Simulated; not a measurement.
# Phonon dispersion of ZrB₂

ZrB₂, hexagonal, space group P6/mmm (No. 191); a = 3.172 Å and c = 3.542 Å. The plot shows phonons computed with PBE by linear response on a 3 × 3 × 3 mesh of wavevectors (a plane-wave cutoff of 420 eV and 9 × 9 × 9 k-points), at the computed lattice constants. The density of states is smoothed a little.

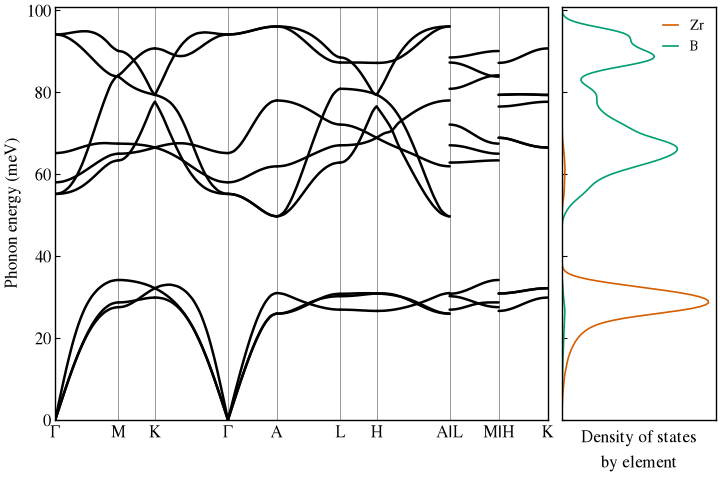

## Questions

1. Which of the acoustic branches coincide along a line from Γ?
2. What is the widest gap in the spectrum on these lines?
3. What is the highest frequency on the path, in meV and in cm⁻¹?
4. How many atoms does the primitive cell hold, judging by the number of branches?

## Answers

1. Along Γ–A, for example, the two lowest branches coincide: they are the transverse acoustic pair, which reaches 25.9 meV at A.
2. It runs from 34.2 to 49.7 meV, with three branches below it.
3. 96.1 meV, which is 775 cm⁻¹.
4. Three: there are 9 branches, three for each atom.

Under the gap Zr carries about 95 % of the kinetic energy, over it B carries nearly 100 %.

Measured cost: 4.9 min on 4 threads of Arm Neoverse V2, shared host (DFPT phonons and electron-phonon coupling, PBE, ZrB2, 3 atoms, k-mesh 9×9×9, cutoff 420 eV, q-mesh 3×3×3, dense mesh 18×18×12).
